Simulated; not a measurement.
# Single-point calculation of LiGe12

The run: single-point calculation of LiGe12 (defect cell, 13 atoms in the cell). Method and program: DFT PBE, scalar-relativistic, plane waves, PAW, PAW set soft_1, no spin polarisation.

The structure derives from an entry of the Crystallography Open Database. Figures and captions count atoms from 1; the log counts them from 0 in places.

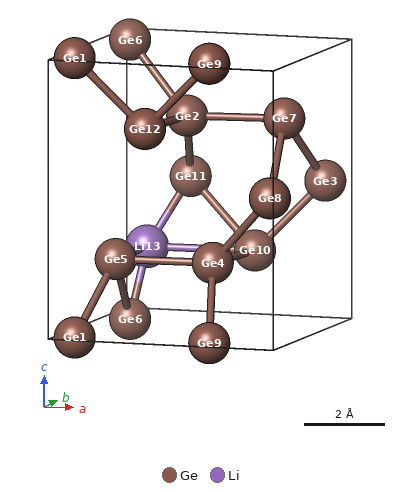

Fig. 1: The input geometry (ball-and-stick view of the cell of the calculation, seen slightly off an axis; atoms are numbered from 1 in the order of the input).

Input file
```yaml
crystal:
  lattice:
    - [6.0209108791, 0.0, 0.0]
    - [0.0, 6.0209108791, 0.0]
    - [0.0, 0.0, 7.1306845632]
  atoms:
    - { symbol: Ge, position: [0.0870898561, 0.0870898561, 0.0] }
    - { symbol: Ge, position: [0.4129101439, 0.5870898561, 0.75] }
    - { symbol: Ge, position: [0.9129101439, 0.9129101439, 0.5] }
    - { symbol: Ge, position: [0.5870898561, 0.4129101439, 0.25] }
    - { symbol: Ge, position: [0.1705470826, 0.3704075755, 0.2517379997] }
    - { symbol: Ge, position: [0.1295924245, 0.6705470826, 0.0017379997] }
    - { symbol: Ge, position: [0.8294529174, 0.6295924245, 0.7517379997] }
    - { symbol: Ge, position: [0.8704075755, 0.3294529174, 0.5017379997] }
    - { symbol: Ge, position: [0.6705470826, 0.1295924245, 0.9982620003] }
    - { symbol: Ge, position: [0.6295924245, 0.8294529174, 0.2482620003] }
    - { symbol: Ge, position: [0.3294529174, 0.8704075755, 0.4982620003] }
    - { symbol: Ge, position: [0.3704075755, 0.1705470826, 0.7482620003] }
    - { symbol: Li, position: [0.1705470826, -0.2295924245, 0.2517379997] }
basis:
  ecutwfc: 420
kpoints:
  mp_grid: { grid: [4, 4, 4] }
hamiltonian:
  xc: pbe
  pseudopotentials: { kind: paw, paw: { folder: soft_1 } }
scf:
  occupations: { method: gaussian, width: 0.05 }
output:
  forces: true
  stress: true
  eigenvalues: true
  write_density: true
  write_potential: true
  elf: true
  volumetric_format: npy
```

Run on 4 threads of Intel Xeon (Sapphire Rapids), 32 GiB of memory available, shared host.

Launched with:
```bash
dft run input.yaml --threads 4 --pin off --max-ram 8192MiB --backend cpu --events-out ev --progress --plain --runs-dir out
```

The program's output
```
Engine: dft, x86_64-unknown-linux-gnu
Pseudopotentials: kind: paw
Pseudopotential: Ge, paw, valence charge 14, recommended cutoff 420 eV (normal), [file]
Pseudopotential: Li, paw, valence charge 3, recommended cutoff 420 eV (normal), [file]
Functional definition: PBE
  parameter kappa = 0.804
  parameter beta = 0.06672455060314922
  exchange = pbe_x(kappa = kappa, mu = beta*pi^2/3)
  correlation = pbe_c(beta = beta)
Crystal: 13 atoms, lattice volume = 258.497 Å³
Basis set: ecut = 420 eV, 5067 PW (Γ), exchange–correlation on 90×90×96 points (8 copies of the dense FFT grid, shifted against one another)
Bands: 103, of which v1, the nominal top of the filled ones, is band 86 counted from 1 (85 counted from 0)
Symmetry: 1 space group operations
Space group: P1 (ITA 1), of the structure as read, at distance tolerance 6.4e-5 Å
k-points: 36 of 64 (time reversal used)
Non-local potential: Ge, projectors of the file, l = 0: 2, l = 1: 2, l = 2: 3, l = 3: 1
Non-local potential: Li, projectors of the file, l = 0: 3, l = 1: 2, l = 2: 1
PAW form: soft (Blöchl's): semilocal exchange-correlation on the pseudo side does not see the compensation charge
PAW one-centre angular grid: Ge, 590 points (default); XC on 64 Gauss nodes
PAW one-centre angular grid: Li, 110 points (default); XC on 96 Gauss nodes
Initial density: superposition of atomic densities (chi_scale 0.1, normalization cell, long waves kept (reshape's long-wave potential 0.04 eV rms))
Initial wavefunctions: pseudopotential atomic-orbital guess
Functional: x = pbe(κ = 0.804, μ = 0.2195149727645171), c = pbe(β = 0.06672455060314922)
SCF iter   1: F=—  HF=-51742.759753 eV  |F-HF|=—  |Δ(HF+E_count)|=         —  Δρ=3.71e-2  dr2=7.44e0  ethr=3.10e-3  ⟨swp⟩=5.9  Hψ=13310  notcnv=0  defer=11
preconditioner: auto → Kerker (q_TF=auto, 2.547 Å⁻¹)  [metal: Δε(μ)=0.010 eV  Ē_g=21.965 eV  σ=0.050 eV  W_gap=0.12  n_scr=80 (ndim 8)  ℏωp=30.0 eV  f_vac=0.000  D(μ)=5.41/eV (n_scr^D=28)]
SCF iter   2: F=—  HF=-51741.802928 eV  |F-HF|=—  |Δ(HF+E_count)|=   9.57e-1  Δρ=2.34e-2  dr2=3.23e0  ethr=3.10e-3  ⟨swp⟩=2.0  Hψ=4535  notcnv=0  defer=358
SCF iter   3: F=—  HF=-51741.211780 eV  |F-HF|=—  |Δ(HF+E_count)|=   5.91e-1  Δρ=5.09e-3  dr2=1.78e-1  ethr=1.89e-3  ⟨swp⟩=2.6  Hψ=6696  notcnv=0  defer=359
SCF iter   4: F=—  HF=-51741.169703 eV  |F-HF|=—  |Δ(HF+E_count)|=   4.21e-2  Δρ=2.99e-3  dr2=4.41e-2  ethr=1.04e-4  ⟨swp⟩=2.0  Hψ=6864  notcnv=0  defer=359
SCF iter   5: F=—  HF=-51741.164085 eV  |F-HF|=—  |Δ(HF+E_count)|=   5.62e-3  Δρ=1.01e-3  dr2=3.65e-3  ethr=2.58e-5  ⟨swp⟩=2.0  Hψ=6669  notcnv=0  defer=359
SCF iter   6: F=—  HF=-51741.164641 eV  |F-HF|=—  |Δ(HF+E_count)|=   5.57e-4  Δρ=3.58e-4  dr2=6.28e-4  ethr=2.14e-6  ⟨swp⟩=2.0  Hψ=6456  notcnv=0  defer=359
SCF iter   7: F=—  HF=-51741.164687 eV  |F-HF|=—  |Δ(HF+E_count)|=   4.52e-5  Δρ=1.60e-4  dr2=1.09e-4  ethr=3.67e-7  ⟨swp⟩=2.0  Hψ=6399  notcnv=0  defer=359
SCF iter   8: F=—  HF=-51741.164627 eV  |F-HF|=—  |Δ(HF+E_count)|=   5.93e-5  Δρ=7.36e-5  dr2=2.67e-5  ethr=6.35e-8  ⟨swp⟩=2.0  Hψ=6399  notcnv=0  defer=359
SCF iter   9: F=—  HF=-51741.164802 eV  |F-HF|=—  |Δ(HF+E_count)|=   1.74e-4  Δρ=2.72e-5  dr2=4.78e-6  ethr=1.56e-8  ⟨swp⟩=2.0  Hψ=6712  notcnv=0  defer=359
SCF iter  10: F=—  HF=-51741.164802 eV  |F-HF|=—  |Δ(HF+E_count)|=   2.16e-7  Δρ=9.42e-6  dr2=3.40e-7  ethr=2.80e-9  ⟨swp⟩=2.0  Hψ=6435  notcnv=0  defer=359
SCF iter  11: F=—  HF=-51741.164802 eV  |F-HF|=—  |Δ(HF+E_count)|=   4.68e-8  Δρ=4.47e-6  dr2=6.81e-8  ethr=5.85e-11  ⟨swp⟩=14.4  Hψ=30047  notcnv=0
SCF iter  12: F=-51741.164802 eV  HF=-51741.164802 eV  |F-HF|=3.71e-9  |Δ(HF+E_count)|=   6.13e-8  Δρ=1.67e-6  dr2=1.40e-8  ethr=3.98e-11  ⟨swp⟩=7.7  Hψ=21718  notcnv=0
SCF 1 converged in 12 iterations: F = -51741.164802 eV  dr2 = 1.40e-8
  greatest PAW one-centre occupation: 1.000 electrons in one spin orbital (limit 2), on the Li atom at site 12 (counted from 0), in its partial waves of l = 0
```

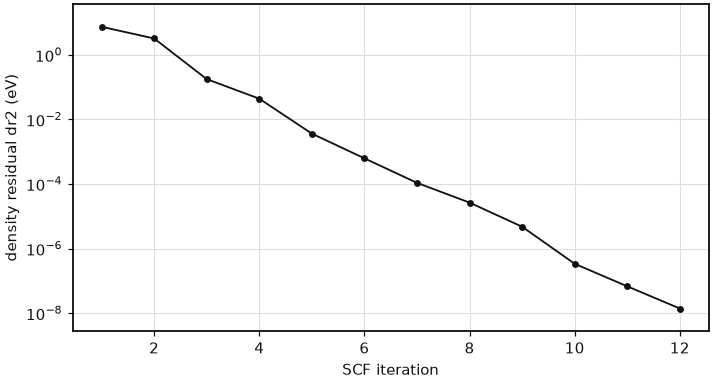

Fig. 2: Convergence of the self-consistent field: density residual dr2 against the SCF iteration. The residual falls at every step.

```
SCF converged after 12 iterations
Free energy (F): -51741.164802 eV
Harris-Foulkes:  -51741.164802 eV  (|F-HF|=3.71e-9)
Internal energy: -51741.156442 eV  (E = F + TS)
E sigma→0 (E₀):  -51741.160622 eV
Entropy (-TS):   -0.008360 eV (-0.643 meV/atom)
Fermi energy:    9.727193 eV
--- Per-component energies (eV) ---
  E_band       = -1713.496813
  E_kinetic    = 1131.372823
  E_local      = -25550.307221  (includes V_loc(G=0)·N_el)
  E_nonlocal   = 2578.264409
  E_hartree    = 12202.452642
  E_xc         = -872.201671
  E_vxc        = -796.576212  (∫ρ·V_xc dr)
  E_paw        = -24165.056904  (= ΣΔE_a)
  E_vpaw       = -3481.154557  (= ΣTr[D̂ρ^β])
  E_aug_tail   = 0.000433  (compensation charges beyond the density's cutoff)
  E_ewald      = -17065.680953
  E_smearing   = -0.008360  (= −TS)
  E_closure    = -0.000000  (closes the sum)
  Σ components = -51741.164802   (vs F -51741.164802, Δ=0.00e0)
--- Forces (eV/Å), atoms counted from 1 ---
  atom   1  Ge    -0.07982159     0.43041203    -0.18339069
  atom   2  Ge     0.01012106     0.01953920    -0.02099453
  atom   3  Ge    -0.62081767     0.16135080     0.41322007
  atom   4  Ge     0.15539931    -0.14414859     0.00967408
  atom   5  Ge     0.05724934    -0.81045963     0.25437763
  atom   6  Ge    -0.67432808    -1.55517488    -4.62542853
  atom   7  Ge     0.06581422     0.00266401     0.05419208
  atom   8  Ge    -0.02685320     0.01642212     0.05313813
  atom   9  Ge    -0.01642892     0.01308860    -0.04086024
  atom  10  Ge     0.19867576    -0.00711944    -0.23746057
  atom  11  Ge     1.26663699     0.67760715     2.22994953
  atom  12  Ge    -0.00400338    -0.08136676    -0.09377809
  atom  13  Li    -0.33163692     1.27716865     2.18735708
  max |Σ_I F_I| component: 1.67e-5 eV/Å
--- Stress (GPa, compression-positive) ---
        3.243668       0.187239       1.245539
        0.187240       3.530130       1.826276
        1.245540       1.826279       8.482738
  P = ⅓ Tr σ = 5.0855 GPa (50.855 kbar)
--- Band table (eV; the first three rows and the last of 36) ---
  k-point 0: bands = ["-37.2487", "-15.5196", "-15.4859", "-15.4775", "-15.4491", "-15.4453", "-15.4214", "-15.4156", "-15.4120", "-15.4062", "-15.4010", "-15.3883", "-15.3746", "-15.3711", "-15.3610", "-15.3605", "-15.3501", "-15.3446", "-15.3344", "-15.3297", "-15.3268", "-15.3227", "-15.3142", "-15.3063", "-15.2995", "-15.2986", "-15.2939", "-15.2867", "-15.2837", "-15.2780", "-15.2727", "-15.2641", "-15.2609", "-15.2566", "-15.2520", "-15.2352", "-15.2326", "-15.2274", "-15.2263", "-15.2209", "-15.2112", "-15.2099", "-15.2074", "-15.1972", "-15.1948", "-15.1815", "-15.1746", "-15.1693", "-15.1660", "-15.1646", "-15.1510", "-15.1489", "-15.1459", "-15.1399", "-15.1353", "-15.1243", "-15.1220", "-15.1065", "-15.0973", "-15.0885", "-15.0623", "-3.3644", "-1.2013", "-1.0260", "-0.2978", "0.3326", "0.3713", "0.4037", "2.4424", "2.9191", "3.0372", "3.1387", "3.4908", "4.9459", "5.0625", "5.3009", "5.5645", "5.8542", "5.9970", "6.1725", "6.9815", "7.7385", "7.7527", "7.8742", "8.3669", "10.0877", "10.3412", "10.4229", "11.3665", "12.0101", "12.2151", "12.2631", "12.3119", "12.8436", "12.9004", "13.3328", "13.3906", "14.3925", "14.5774", "15.0270", "15.0453", "15.1727", "15.5892"]
  k-point 1: bands = ["-37.2487", "-15.5196", "-15.4858", "-15.4776", "-15.4504", "-15.4465", "-15.4223", "-15.4147", "-15.4122", "-15.4076", "-15.3969", "-15.3895", "-15.3752", "-15.3692", "-15.3610", "-15.3571", "-15.3500", "-15.3430", "-15.3337", "-15.3296", "-15.3243", "-15.3220", "-15.3137", "-15.3116", "-15.3039", "-15.2978", "-15.2946", "-15.2893", "-15.2818", "-15.2781", "-15.2722", "-15.2661", "-15.2629", "-15.2570", "-15.2464", "-15.2403", "-15.2342", "-15.2305", "-15.2227", "-15.2189", "-15.2125", "-15.2082", "-15.2046", "-15.1983", "-15.1934", "-15.1804", "-15.1741", "-15.1696", "-15.1673", "-15.1636", "-15.1539", "-15.1482", "-15.1466", "-15.1389", "-15.1362", "-15.1243", "-15.1217", "-15.1054", "-15.0968", "-15.0887", "-15.0626", "-3.2100", "-2.0291", "-0.3194", "-0.1563", "0.0507", "0.4440", "0.8849", "1.9411", "2.5398", "3.1672", "3.3269", "3.4324", "4.5245", "4.6928", "5.7703", "5.8496", "6.2922", "6.4546", "6.6363", "6.8406", "7.3499", "7.7344", "7.9261", "7.9400", "10.3972", "10.5557", "10.8563", "11.0529", "11.2318", "11.3468", "11.3788", "11.9051", "12.6901", "13.1895", "14.0248", "14.1688", "14.3301", "14.7169", "14.7615", "14.8940", "15.0121", "15.2662"]
  k-point 2: bands = ["-37.2487", "-15.5196", "-15.4856", "-15.4776", "-15.4517", "-15.4476", "-15.4231", "-15.4142", "-15.4121", "-15.4076", "-15.3957", "-15.3888", "-15.3759", "-15.3682", "-15.3601", "-15.3539", "-15.3470", "-15.3447", "-15.3327", "-15.3285", "-15.3217", "-15.3209", "-15.3183", "-15.3101", "-15.3060", "-15.3046", "-15.2960", "-15.2866", "-15.2816", "-15.2786", "-15.2713", "-15.2689", "-15.2623", "-15.2578", "-15.2462", "-15.2421", "-15.2366", "-15.2301", "-15.2207", "-15.2179", "-15.2125", "-15.2080", "-15.2023", "-15.1972", "-15.1944", "-15.1780", "-15.1737", "-15.1701", "-15.1684", "-15.1632", "-15.1558", "-15.1492", "-15.1467", "-15.1378", "-15.1370", "-15.1249", "-15.1210", "-15.1043", "-15.0963", "-15.0888", "-15.0629", "-2.7654", "-2.7437", "-0.1932", "-0.0917", "0.3425", "0.4030", "1.3089", "1.4390", "2.6806", "2.7220", "3.2975", "3.4140", "4.4609", "4.5004", "5.8372", "6.0560", "6.6203", "6.7901", "6.9245", "6.9888", "7.4928", "7.6677", "8.0200", "8.0828", "9.5350", "9.5641", "10.2117", "10.3972", "11.7619", "11.9504", "12.0523", "12.0953", "13.1429", "13.2494", "13.3133", "13.4165", "13.9527", "14.1770", "14.3666", "14.3909", "15.5363", "15.6554"]
  k-point 35: bands = ["-37.2487", "-15.5101", "-15.4950", "-15.4768", "-15.4466", "-15.4396", "-15.4329", "-15.4143", "-15.4061", "-15.3967", "-15.3930", "-15.3838", "-15.3717", "-15.3625", "-15.3606", "-15.3552", "-15.3520", "-15.3415", "-15.3397", "-15.3339", "-15.3272", "-15.3162", "-15.3127", "-15.3085", "-15.2999", "-15.2990", "-15.2916", "-15.2868", "-15.2742", "-15.2703", "-15.2686", "-15.2606", "-15.2569", "-15.2515", "-15.2497", "-15.2409", "-15.2350", "-15.2316", "-15.2226", "-15.2147", "-15.2064", "-15.2056", "-15.2020", "-15.1981", "-15.1927", "-15.1875", "-15.1859", "-15.1771", "-15.1684", "-15.1636", "-15.1549", "-15.1514", "-15.1486", "-15.1438", "-15.1372", "-15.1296", "-15.1226", "-15.1127", "-15.1101", "-15.0944", "-15.0831", "-1.5011", "-1.3957", "-1.3032", "-1.2767", "-0.4249", "-0.3291", "-0.2577", "-0.2281", "3.6912", "4.1948", "4.2266", "4.2663", "6.1211", "6.1881", "6.2306", "6.2563", "7.2038", "7.4673", "7.4901", "7.5520", "7.6582", "7.8396", "7.8659", "7.8885", "9.4929", "9.6894", "9.9710", "10.0781", "10.3213", "10.6240", "10.7707", "10.8613", "12.2655", "12.5641", "12.6068", "12.6832", "13.7092", "13.7821", "13.9015", "13.9587", "14.6926", "14.9429"]
```

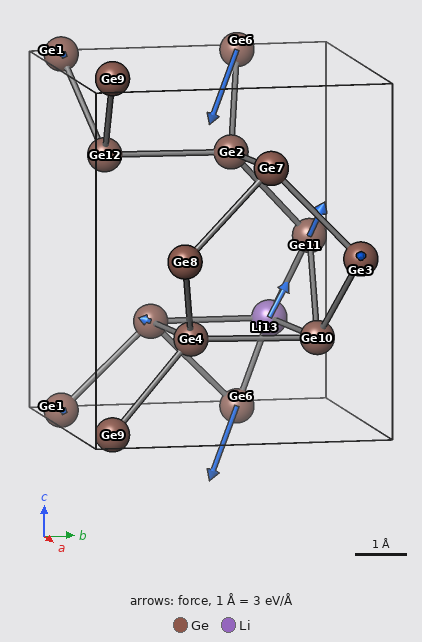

Fig. 3: Forces on the atoms as blue arrows (ball-and-stick view of the cell of the calculation, seen slightly off an axis; atoms are numbered from 1 in the order of the input); the smallest are left out. The largest act on Ge6 (4.93 eV/Å); Ge11 (2.65 eV/Å); Li13 (2.55 eV/Å). The geometry is not a stationary point of this energy.

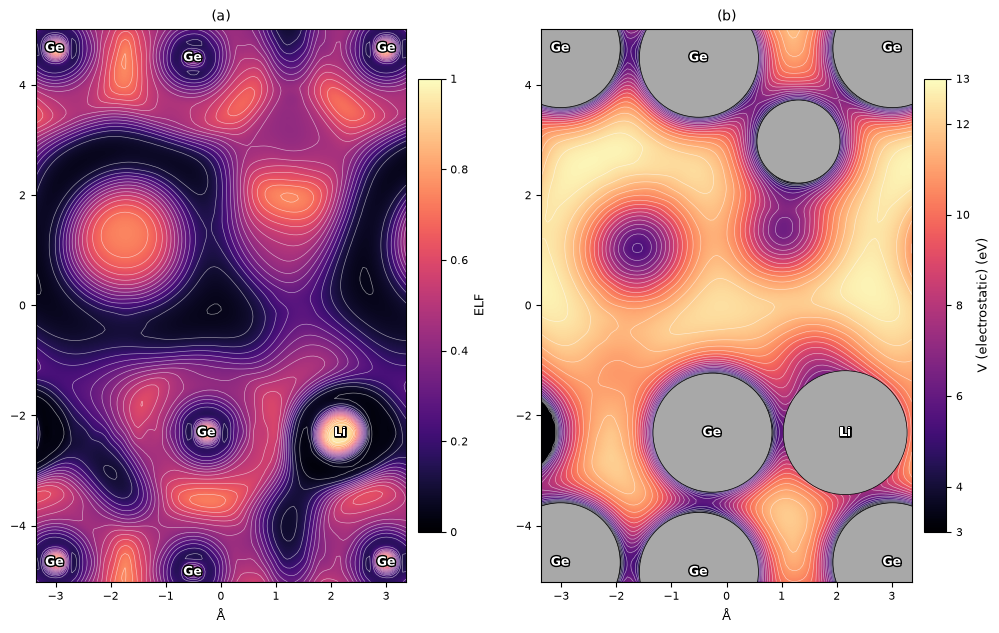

Fig. 4: (a) electron localisation function; (b) electrostatic potential energy of an electron on the (101) plane of the calculation cell. Grey discs, where drawn, cover atomic cores. Ge–Ge (2.52 Å): the ELF peaks at about 0.75 between the atoms (a shared electron pair). The strong features right at Ge and Li lie inside the PAW spheres (semicore, d or f shells) and say nothing about bonding. Outside the cores the potential energy rises away from the atoms and is highest about 2.1 Å from the nearest atoms; outside the discs it spans about 10 eV, and its zero is arbitrary. In a PAW calculation such maps are meaningful between the atoms, not at the nuclei.

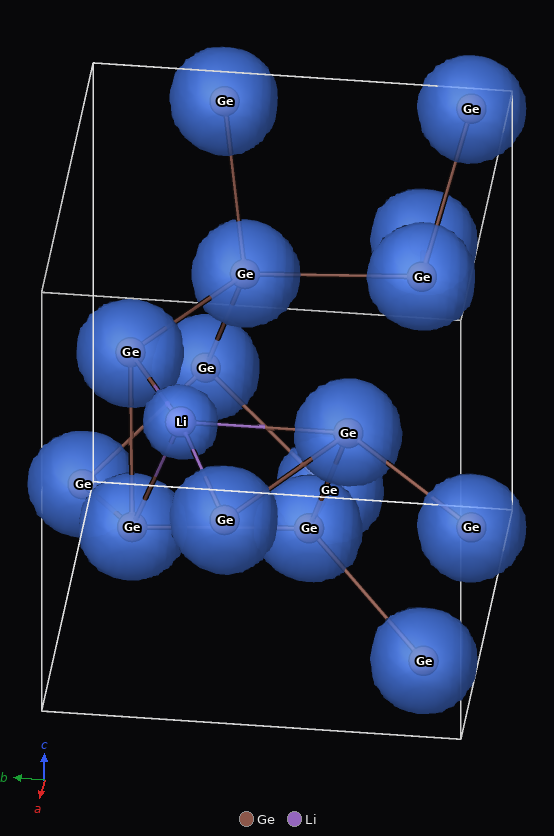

Fig. 5: Isosurface of the valence electron density at 0.8 e/Å³ (blue), seen at an oblique angle. Sticks mark near contacts. The outline is the calculation cell. At this value the density breaks into separate islands; it holds about 70 % of the electrons treated as valence (semicore included). It is pinched off along the Li–Ge (1.90 Å), Ge–Ge (2.52 Å) and Li–Ge (2.09 Å) contacts. On the grid the lowest density along these lines, outside the cores, is 0.48 e/Å³ (Li–Ge, 1.90 Å), 0.44 e/Å³ (Ge–Ge, 2.52 Å) and 0.36 e/Å³ (Li–Ge, 2.09 Å).

Summary

- outcome: converged
- electrons treated: 171
- free energy: −51741.1648 eV
- Fermi energy: 9.727 eV
- gap on the k-point mesh: none (metallic)
- pressure: 5.09 GPa
- largest force (length of the vector): 4.926 eV/Å
- wall time: 27 s (CPU time 1.8 min)
- peak memory: 1.3 GiB
